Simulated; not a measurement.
# Which phonons of LuAl₂ the electrons damp

LuAl₂ in the cubic space group Fd3̄m, with a = 7.673 Å. Computed with PBEsol: phonons by linear response on 3 × 3 × 3 wavevectors and couplings interpolated to a 12 × 12 × 12 mesh, at the computed lattice constants. The area of each dot shows the half width of that phonon.

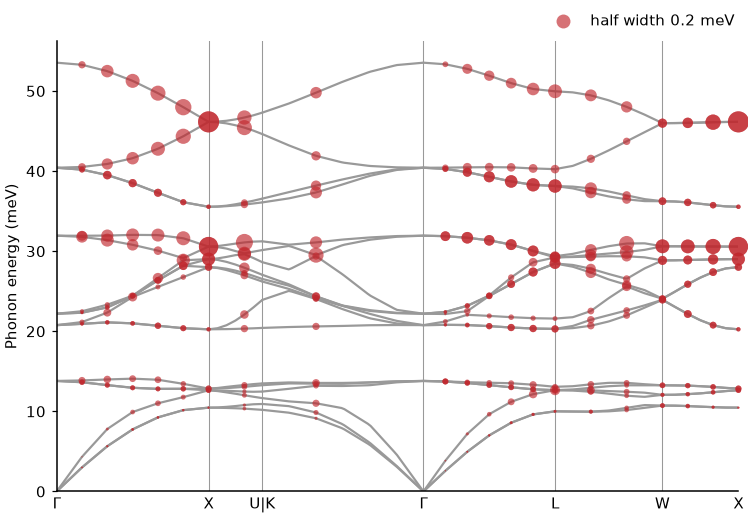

Phonons decay into electron–hole pairs, which gives them a width. The largest half width on these lines is 0.46 meV, for a phonon of 46.1 meV at X. Dots stand at the 20 wavevectors for which widths are at hand; bare stretches of the lines say nothing on damping. Summed over the whole zone the coupling constant is λ = 0.38. Halving the mesh of the coupling within this run changes λ by 3 %, so it is settled no better than that.

Whether LuAl₂ takes this structure at room conditions isn't tested here.

The run (DFPT phonons and electron-phonon coupling, PBEsol, LuAl2, 6 atoms, k-mesh 9×9×9, cutoff 420 eV, q-mesh 3×3×3, dense mesh 12×12×12) took 59 s on 1 × NVIDIA GB200 with 16 threads of Arm Neoverse V2, shared host.
